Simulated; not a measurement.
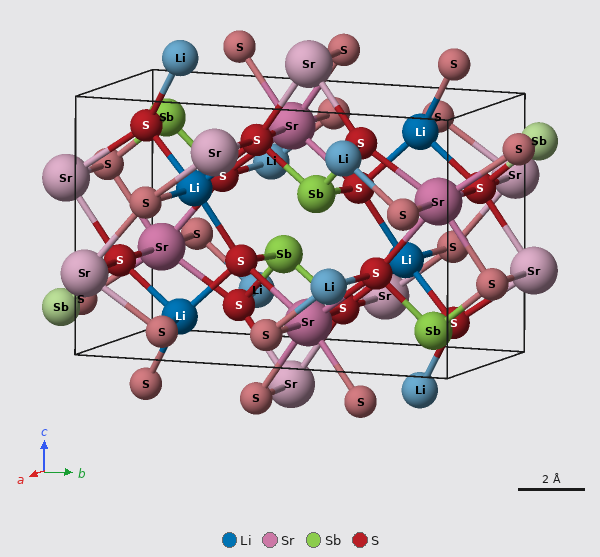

**Figure 1.** The structure as given in the input (ball-and-stick view of the cell of the calculation, seen slightly off an axis; neighbours outside the cell are drawn fainter). An atom can appear more than once, as a periodic image.

## SrLiSbS3: field-gradient calculation (part 1 of 2)

- system: SrLiSbS3 (P1, 24 atoms in the cell)
- method: DFT, r2SCAN, plane-wave PAW, default files, scalar-relativistic, no spin polarisation

It belongs to a series of runs on one base structure; here: atom 19 (S) moved by 0.05 A. Figures and captions count atoms from 1; the log counts them from 0 in places.

Output
```
Sr, Sb: output.efg is read without spin–orbit coupling, which moves field gradients at and beside such atoms by some per cent and up to a factor of two; PAW files take it under magnetization.noncollinear and magnetization.spin_orbit
Engine: dft, x86_64-unknown-linux-gnu
Pseudopotentials: kind: paw
Pseudopotential: Li, paw, valence charge 3, recommended cutoff 500 eV (meta_gga), Li.paw
Pseudopotential: Sr, paw, valence charge 10, recommended cutoff 500 eV (meta_gga), Sr.paw
Pseudopotential: Sb, paw, valence charge 15, recommended cutoff 500 eV (meta_gga), Sb.paw
Pseudopotential: S, paw, valence charge 6, recommended cutoff 500 eV (meta_gga), S.paw
Functional definition: r2SCAN
  parameter k0 = 0.174
  parameter k1 = 0.065
  parameter a1 = 4.9479
  exchange = r2scan_x(k0 = k0, k1 = k1, a1 = a1)
  correlation = r2scan_c
Crystal: 24 atoms, lattice volume = 580.424 Å³
Basis set: ecut = 500 eV, 14721 PW (Γ), exchange–correlation on 180×360×240 points (64 copies of the dense FFT grid, shifted against one another)
Bands: 116, of which v1, the nominal top of the filled ones, is band 92 counted from 1 (91 counted from 0)
Symmetry: 1 space group operations
Space group: P1 (ITA 1), of the structure as read, at distance tolerance 8.3e-5 Å
k-points: 31 of 60 (time reversal used)
Non-local potential: Li, projectors of the file, l = 0: 3, l = 1: 2, l = 2: 1
Non-local potential: Sr, projectors of the file, l = 0: 3, l = 1: 2, l = 2: 2
Non-local potential: Sb, projectors of the file, l = 0: 2, l = 1: 2, l = 2: 2, l = 3: 2
Non-local potential: S, projectors of the file, l = 0: 2, l = 1: 2, l = 2: 2
PAW form: soft (Blöchl's): semilocal exchange-correlation on the pseudo side does not see the compensation charge
PAW frozen core: Sr, regenerated for the run's functional (the file was generated under x = pbe(κ = 0.804, μ = 0.2195149727645171), c = pbe(β = 0.06672455060314922))
PAW frozen core: Sb, regenerated for the run's functional (the file was generated under x = pbe(κ = 0.804, μ = 0.2195149727645171), c = pbe(β = 0.06672455060314922))
PAW frozen core: S, regenerated for the run's functional (the file was generated under x = pbe(κ = 0.804, μ = 0.2195149727645171), c = pbe(β = 0.06672455060314922))
PAW one-centre angular grid: Li, 302 points (default); XC on 327 of its mesh's 2665 points in the sphere
PAW one-centre angular grid: Sr, 302 points (default); XC on 160 Gauss nodes
PAW one-centre angular grid: Sb, 590 points (default); XC on 160 Gauss nodes
PAW one-centre angular grid: S, 302 points (default); XC on 160 Gauss nodes
Initial density: superposition of atomic densities (neutral atoms: chi_scale 0, normalization atom), corrected by the library's trained network
Initial wavefunctions: pseudopotential atomic-orbital guess
Functional: x = r2scan, c = r2scan; τ floored in thin density (d = 2e-4 eV/Å³)
SCF iter   1: F=—  HF=-51939.456908 eV  |F-HF|=—  |Δ(HF+E_count)|=         —  Δρ=4.51e-3  dr2=7.55e-2  dr2_τ=1.07e-1  ethr=1.77e-3  ⟨swp⟩=8.1  Hψ=17421  notcnv=0  defer=223
preconditioner: auto → Resta (q_TF=auto, 2.253 Å⁻¹)  ε∞=3.2  [insulator: Δε(μ)=2.216 eV  Ē_g=11.696 eV  σ=0.020 eV  W_gap=1.00  n_scr=108 (ndim 8)  ℏωp=17.4 eV  f_vac=0.001  D(μ)=0.00/eV (n_scr^D=0)  ε∞_Penn≈3.2]
SCF iter   2: F=—  HF=-51939.807429 eV  |F-HF|=—  |Δ(HF+E_count)|=   3.51e-1  Δρ=2.59e-3  dr2=2.66e-2  dr2_τ=8.29e-4  ethr=4.10e-5  ⟨swp⟩=2.9  Hψ=7314  notcnv=0  defer=562
SCF iter   3: F=—  HF=-51939.809113 eV  |F-HF|=—  |Δ(HF+E_count)|=   1.68e-3  Δρ=6.29e-4  dr2=2.54e-3  dr2_τ=2.95e-4  ethr=1.44e-5  ⟨swp⟩=3.8  Hψ=5952  notcnv=0  defer=562
SCF iter   4: F=—  HF=-51939.808604 eV  |F-HF|=—  |Δ(HF+E_count)|=   5.09e-4  Δρ=1.48e-4  dr2=1.32e-4  dr2_τ=1.25e-5  ethr=1.38e-6  ⟨swp⟩=2.0  Hψ=5638  notcnv=0  defer=562
SCF iter   5: F=—  HF=-51939.808649 eV  |F-HF|=—  |Δ(HF+E_count)|=   4.49e-5  Δρ=3.78e-5  dr2=8.98e-6  dr2_τ=6.42e-7  ethr=7.19e-8  ⟨swp⟩=3.0  Hψ=6030  notcnv=0  defer=562
SCF iter   6: F=—  HF=-51939.808510 eV  |F-HF|=—  |Δ(HF+E_count)|=   1.38e-4  Δρ=8.60e-6  dr2=7.56e-7  dr2_τ=4.45e-8  ethr=4.88e-9  ⟨swp⟩=2.4  Hψ=5202  notcnv=0  defer=562
SCF iter   7: F=-51939.808510 eV  HF=-51939.808510 eV  |F-HF|=3.35e-8  |Δ(HF+E_count)|=   1.46e-7  Δρ=2.66e-6  dr2=7.93e-8  dr2_τ=3.74e-9  ethr=5.43e-11  ⟨swp⟩=22.2  Hψ=37995  notcnv=0
SCF 1 converged in 7 iterations: F = -51939.808510 eV  dr2 = 7.93e-8
  greatest PAW one-centre occupation: 0.999 electrons in one spin orbital (limit 2), on the Li atom at site 3 (counted from 0), in its partial waves of l = 0
SCF converged after 7 iterations
Free energy (F): -51939.808510 eV
Harris-Foulkes:  -51939.808510 eV  (|F-HF|=3.35e-8)
Internal energy: -51939.808510 eV  (E = F + TS)
E sigma→0 (E₀):  -51939.808510 eV
Fermi energy:    6.592985 eV
--- Per-component energies (eV) ---
  E_band       = -1746.115202
  E_kinetic    = 3179.293005
  E_local      = -12558.389270  (includes V_loc(G=0)·N_el)
  E_nonlocal   = 2464.999510
  E_hartree    = 4843.426052
  E_xc         = -2313.369568
  E_vxc        = -2324.512648  (∫ρ·V_xc dr)
  E_paw        = -36671.384617  (= ΣΔE_a)
  E_vpaw       = -2317.127805  (= ΣTr[D̂ρ^β])
  E_aug_tail   = -0.000397  (compensation charges beyond the density's cutoff)
  E_vtau       = 122.761311  (kinetic-family band-sum trace: ∫τ·v_τ [+ j·A + Jᵃ·Aᵃ] dr)
  E_ewald      = -10884.506027
  E_core_change = 0.122801  (= ΣΔE_core)
  E_smearing   = -0.000000  (= −TS)
  E_closure    = 0.000000  (closes the sum)
  Σ components = -51939.808510   (vs F -51939.808510, Δ=0.00e0)
--- Forces (eV/Å), atoms counted from 1 ---
  atom   1  Li    -0.00265818     0.00727790     0.00022711
  atom   2  Li     0.00128103    -0.00367045     0.00204287
  atom   3  Li     0.01238629    -0.01766590    -0.01338853
  atom   4  Li    -0.00115573     0.00446057    -0.00246267
  atom   5  Sr     0.00445969     0.01223294     0.00596961
  atom   6  Sr     0.00739676    -0.06213665    -0.06746364
  atom   7  Sr    -0.01105795    -0.07218761    -0.05188905
  atom   8  Sr     0.00446304     0.00042803    -0.00166041
  atom   9  Sb    -0.01826806     0.01726753     0.00442301
  atom  10  Sb     0.01952516     0.00004150    -0.00059391
  atom  11  Sb     0.03083504    -0.04506869    -0.04403173
  atom  12  Sb    -0.01299355     0.01187401    -0.00885000
  atom  13  S      0.00731945    -0.01320142    -0.01120225
  atom  14  S     -0.00476805     0.00130323    -0.00071820
  atom  15  S      0.00525603     0.00977487     0.01608707
  atom  16  S      0.00687529    -0.00479862     0.00293605
  atom  17  S      0.00851537    -0.01349463    -0.00235974
  atom  18  S     -0.00862874     0.00626232    -0.01441204
  atom  19  S     -0.06640623     0.24388354     0.18591618
  atom  20  S      0.00644082    -0.00522058    -0.00535247
  atom  21  S      0.00487242    -0.01194556    -0.01653030
  atom  22  S     -0.00470506    -0.00925006    -0.00266384
  atom  23  S     -0.00076388    -0.03677453     0.03181622
  atom  24  S      0.01177970    -0.01939398    -0.00584008
  max |Σ_I F_I| component: 2.23e-6 eV/Å
--- Stress (GPa, compression-positive) ---
        0.901037      -0.016595      -0.033862
       -0.016595       0.668190      -0.008476
       -0.033865      -0.008476       0.521283
  P = ⅓ Tr σ = 0.6968 GPa (6.968 kbar)
--- PAW observables at the nuclei: V_zz in 10²¹ V/m², potentials from the cell's mean, atoms counted from 1 ---
  atom   1  Li V_zz =    -0.080320   η = 0.7856   by run symmetry: allowed   C_q = +0.0779 MHz
            electrostatic potential = -168.909760 V   contact ρ = 93.928815 e/Å³
  atom   2  Li V_zz =    -0.080490   η = 0.7768   by run symmetry: allowed   C_q = +0.0780 MHz
            electrostatic potential = -168.913731 V   contact ρ = 93.929107 e/Å³
  atom   3  Li V_zz =    -0.082190   η = 0.7570   by run symmetry: allowed   C_q = +0.0797 MHz
            electrostatic potential = -168.887558 V   contact ρ = 93.926194 e/Å³
  atom   4  Li V_zz =    -0.079704   η = 0.7819   by run symmetry: allowed   C_q = +0.0773 MHz
            electrostatic potential = -168.919215 V   contact ρ = 93.929263 e/Å³
  atom   5  Sr V_zz =    -3.294447   η = 0.4599   by run symmetry: allowed   C_q = -24.2961 MHz
            electrostatic potential = -5506.620597 V   contact ρ = 400758.629189 e/Å³
  atom   6  Sr V_zz =    -3.286029   η = 0.3179   by run symmetry: allowed   C_q = -24.2340 MHz
            electrostatic potential = -5506.680446 V   contact ρ = 400758.740149 e/Å³
  atom   7  Sr V_zz =    -3.260515   η = 0.3053   by run symmetry: allowed   C_q = -24.0459 MHz
            electrostatic potential = -5506.573309 V   contact ρ = 400758.540068 e/Å³
  atom   8  Sr V_zz =    -3.296296   η = 0.4678   by run symmetry: allowed   C_q = -24.3097 MHz
            electrostatic potential = -5506.634210 V   contact ρ = 400758.625299 e/Å³
  atom   9  Sb V_zz =   -23.493930   η = 0.3402   by run symmetry: allowed   C_q = +308.4678 MHz
            electrostatic potential = -8404.576293 V   contact ρ = 1349296.720351 e/Å³
  atom  10  Sb V_zz =   -23.575287   η = 0.3507   by run symmetry: allowed   C_q = +309.5360 MHz
            electrostatic potential = -8404.563966 V   contact ρ = 1349296.684586 e/Å³
  atom  11  Sb V_zz =   -23.576466   η = 0.3486   by run symmetry: allowed   C_q = +309.5515 MHz
            electrostatic potential = -8404.571696 V   contact ρ = 1349296.665878 e/Å³
  atom  12  Sb V_zz =   -23.529868   η = 0.3525   by run symmetry: allowed   C_q = +308.9397 MHz
            electrostatic potential = -8404.564920 V   contact ρ = 1349296.896238 e/Å³
  atom  13  S  V_zz =   +13.997866   η = 0.0539   by run symmetry: allowed   C_q = -23.4896 MHz
            electrostatic potential = -1632.593733 V   contact ρ = 19738.170467 e/Å³
  atom  14  S  V_zz =   +14.011961   η = 0.0485   by run symmetry: allowed   C_q = -23.5133 MHz
            electrostatic potential = -1632.583394 V   contact ρ = 19738.171724 e/Å³
  atom  15  S  V_zz =   +13.983364   η = 0.0598   by run symmetry: allowed   C_q = -23.4653 MHz
            electrostatic potential = -1632.591660 V   contact ρ = 19738.153794 e/Å³
  atom  16  S  V_zz =   +14.003469   η = 0.0494   by run symmetry: allowed   C_q = -23.4990 MHz
            electrostatic potential = -1632.580154 V   contact ρ = 19738.176639 e/Å³
  atom  17  S  V_zz =   +13.678587   η = 0.0385   by run symmetry: allowed   C_q = -22.9538 MHz
            electrostatic potential = -1632.621132 V   contact ρ = 19737.796377 e/Å³
  atom  18  S  V_zz =   +13.708925   η = 0.0365   by run symmetry: allowed   C_q = -23.0047 MHz
            electrostatic potential = -1632.613759 V   contact ρ = 19737.812205 e/Å³
  atom  19  S  V_zz =   +13.638374   η = 0.0468   by run symmetry: allowed   C_q = -22.8863 MHz
            electrostatic potential = -1632.623238 V   contact ρ = 19737.791567 e/Å³
  atom  20  S  V_zz =   +13.712684   η = 0.0373   by run symmetry: allowed   C_q = -23.0110 MHz
            electrostatic potential = -1632.617495 V   contact ρ = 19737.813852 e/Å³
  atom  21  S  V_zz =   +12.215004   η = 0.0409   by run symmetry: allowed   C_q = -20.4978 MHz
            electrostatic potential = -1632.537330 V   contact ρ = 19737.029437 e/Å³
  atom  22  S  V_zz =   +12.165500   η = 0.0417   by run symmetry: allowed   C_q = -20.4147 MHz
            electrostatic potential = -1632.512596 V   contact ρ = 19737.016595 e/Å³
  atom  23  S  V_zz =   +12.195559   η = 0.0500   by run symmetry: allowed   C_q = -20.4652 MHz
            electrostatic potential = -1632.543813 V   contact ρ = 19736.997982 e/Å³
  atom  24  S  V_zz =   +12.095314   η = 0.0424   by run symmetry: allowed   C_q = -20.2970 MHz
            electrostatic potential = -1632.506959 V   contact ρ = 19737.000598 e/Å³
--- Band table (eV; the first three rows and the last of 31) ---
  k-point 0: bands = ["-41.0439", "-41.0248", "-41.0205", "-41.0155", "-29.8331", "-29.7944", "-29.7808", "-29.7439", "-24.1553", "-24.1539", "-24.1471", "-24.1435", "-24.1427", "-24.1415", "-24.1359", "-24.1306", "-24.0745", "-24.0738", "-24.0722", "-24.0719", "-24.0668", "-24.0644", "-24.0618", "-24.0593", "-24.0305", "-24.0292", "-24.0219", "-24.0176", "-11.3553", "-11.3348", "-11.3218", "-11.3075", "-11.2945", "-11.2827", "-11.2769", "-11.2613", "-11.2447", "-11.2377", "-11.2209", "-11.1987", "-8.1096", "-7.7590", "-7.6897", "-7.5302", "-6.7595", "-6.6182", "-6.5702", "-6.5557", "-6.3964", "-6.3817", "-6.3223", "-6.2877", "-2.6497", "-2.5017", "-2.0201", "-1.9207", "1.2095", "1.2137", "1.2709", "1.3433", "1.4024", "1.5847", "1.7829", "2.2144", "2.3034", "2.5624", "2.6555", "2.6781", "2.9244", "3.1982", "3.2291", "3.3768", "3.5508", "3.5859", "3.6152", "3.7750", "3.7818", "3.9356", "3.9773", "4.0379", "4.0448", "4.1104", "4.1375", "4.3162", "4.3477", "4.3913", "4.4387", "4.5999", "4.6050", "4.7634", "5.2068", "5.3516", "8.1988", "8.2804", "8.2965", "8.4713", "8.9091", "8.9765", "9.3889", "9.4703", "9.5957", "9.6851", "10.0613", "10.1143", "10.2131", "10.2267", "10.3143", "10.6441", "10.7657", "10.9015", "11.0330", "11.1411", "11.2075", "11.4096", "11.4315", "11.4482"]
  k-point 1: bands = ["-41.0439", "-41.0248", "-41.0205", "-41.0155", "-29.8331", "-29.7944", "-29.7808", "-29.7439", "-24.1553", "-24.1539", "-24.1471", "-24.1435", "-24.1427", "-24.1415", "-24.1359", "-24.1306", "-24.0745", "-24.0738", "-24.0722", "-24.0719", "-24.0668", "-24.0644", "-24.0618", "-24.0593", "-24.0305", "-24.0292", "-24.0219", "-24.0176", "-11.3563", "-11.3384", "-11.3243", "-11.3105", "-11.2882", "-11.2842", "-11.2752", "-11.2636", "-11.2448", "-11.2357", "-11.2215", "-11.1993", "-8.0300", "-7.7342", "-7.6810", "-7.6175", "-6.7684", "-6.6823", "-6.5829", "-6.5652", "-6.4120", "-6.3768", "-6.2960", "-6.2359", "-2.5981", "-2.3767", "-2.1486", "-1.9659", "1.1545", "1.2194", "1.3348", "1.3458", "1.4717", "1.5599", "1.8443", "1.9503", "2.1956", "2.5338", "2.6459", "2.7987", "3.0895", "3.2112", "3.2201", "3.4412", "3.5504", "3.6008", "3.6226", "3.7365", "3.8554", "3.8980", "4.0179", "4.0235", "4.0926", "4.1337", "4.1797", "4.2087", "4.2986", "4.3599", "4.3984", "4.5500", "4.5978", "4.7619", "5.0071", "5.2813", "8.2318", "8.5690", "8.6603", "8.7612", "8.9169", "8.9897", "9.5186", "9.5286", "9.6065", "9.8022", "9.8736", "10.0375", "10.1270", "10.2956", "10.3525", "10.7331", "10.7821", "10.8991", "11.0989", "11.1026", "11.2495", "11.2720", "11.4664", "11.5849"]
```

Timing: the run behind this (24 atoms in its input) took 9.1 min of wall time on 2 threads of Intel Xeon at 2.5 GHz (Skylake/Cascade Lake), with a peak memory of 3 GiB. Launch command: `dft run input.yaml --threads 2 --pin off --max-ram 5120MiB --backend cpu --events-out ev --progress --plain --runs-dir out`. The host was shared, so the time is rough. The program was a development build.
